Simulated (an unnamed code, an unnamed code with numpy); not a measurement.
# Ta2O5: Seebeck coefficient, 900 K against p-type doping, fitted and tested on a withheld row

System: Ta2O5, 2 Ta and 5 O in the cell, space group C2. Cell as run: a = 5.436, b = 5.436, c = 5.830 Å, angles 121.4, 121.4, 76.1°, 7 atoms. From the study “Ta2O5: band edges, effective masses and transport”.

Method: DFT PBEsol, scalar-relativistic, plane waves, PAW; PAW set soft_1 (unnamed code). Settings shared by all rows: cutoff 600 eV. At 300 K and 1e18 cm⁻³ the holes give a Lorenz number of 2.46e-8 V²/K², against 1.86e-8 for one parabolic band: non-parabolic or further bands raise it, and so does an edge that the interpolation resolves poorly, so the value is rough. Semilocal functionals usually give gaps that are too small, and light masses that are too light along with them. Spin–orbit coupling is left out, which can shift and split bands of the heavier elements.

Boltzmann transport in rigid bands with a constant relaxation time, without phonon drag. Mean of the diagonal.

Results; the value marked ? is withheld:

| p-type doping (cm⁻³) | Seebeck coefficient, 900 K (μV/K) |
| --- | --- |
| 1.000e17 | 1021.9 |
| 1.000e18 | 823.5 |
| 3.000e18 | 728.9 |
| 1.000e19 | 625.3 |
| 3.000e19 | 531.1 |
| 1.000e20 | 428.9 |
| 3.000e20 | 338.3 |
| 1.000e21 | ? |

Choose a law, fit it, and give the withheld Seebeck coefficient, 900 K (p-type doping = 1.000e21 cm⁻³).

**Law.** For a non-degenerate semiconductor the Seebeck coefficient moves by (k/e) ln 10 = 198 μV/K for each decade of carriers, a straight line in log10 n. Only rows with |S| over 200 μV/K (a picked bound, near the onset of degeneracy) and past any maximum of |S| are used. In symbols, S = c0 + c1 log10 n, with Seebeck coefficient, 900 K in μV/K.

**Fit.** Least squares on 7 rows: the means are 18.9187 for log10 n and 642.557 for the value; the sums about the means are Sxx = 8.63634 and Sxy = -1701. So c1 = Sxy/Sxx = -196.958 and c0 = 642.557 − c1 × 18.9187 = 4368.75.

| p-type doping (cm⁻³) | log10 n | computed | fit | computed − fit |
| --- | --- | --- | --- | --- |
| 1.000e17 | 17 | 1021.9 | 1020.46 | 1.44 |
| 1.000e18 | 18 | 823.5 | 823.51 | -0.01 |
| 3.000e18 | 18.477 | 728.9 | 729.56 | -0.66 |
| 1.000e19 | 19 | 625.3 | 626.55 | -1.25 |
| 3.000e19 | 19.477 | 531.1 | 532.60 | -1.50 |
| 1.000e20 | 20 | 428.9 | 429.59 | -0.69 |
| 3.000e20 | 20.477 | 338.3 | 335.64 | 2.66 |

The slope is -197 μV/K a decade, 99 % of the non-degenerate 198.

**Prediction.** At p-type doping = 1.000e21 cm⁻³, log10 n = 21, so the law predicts 232.63 μV/K. The computed value is 245.1 μV/K, 12.47 above the prediction (5.4 % of it). The row lies beyond the fitted rows, so this is an extrapolation. The miss is 8.9 times the rms residual of the fit, 1.41.

So the prediction fails: the law follows the fitted rows but not this one.

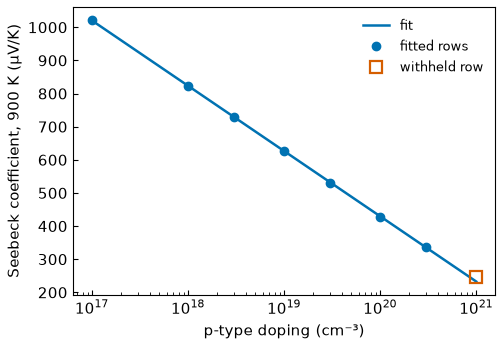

The rows, the fitted law and the withheld row.

Measured cost of this study's runs, whether or not they are used above (unnamed code, PBEsol, Ta2O5, 7 atoms, k-mesh 4×4×4, cutoff 600 eV), all on 4 threads of Arm Neoverse V1, shared host:

| run | dense mesh | runs | wall time |
| --- | --- | --- | --- |
| SCF | – | 1 | 4.4 s |
| cell relaxation | – | 2 | 9.5 to 33 s each |
| SCF, dense-mesh levels and bands, from a saved state | 6×6×8 | 1 | 23 s |
| SCF and states at listed k-points, from a saved state | – | 1 | 32 s |

Each time is that of one step. Some steps read the files of earlier runs, which need not all be listed here.

[Hosts, paths, dates, database ids (printed as entryN), source tags and the programs' standing remarks are cut or masked in the printed files.]
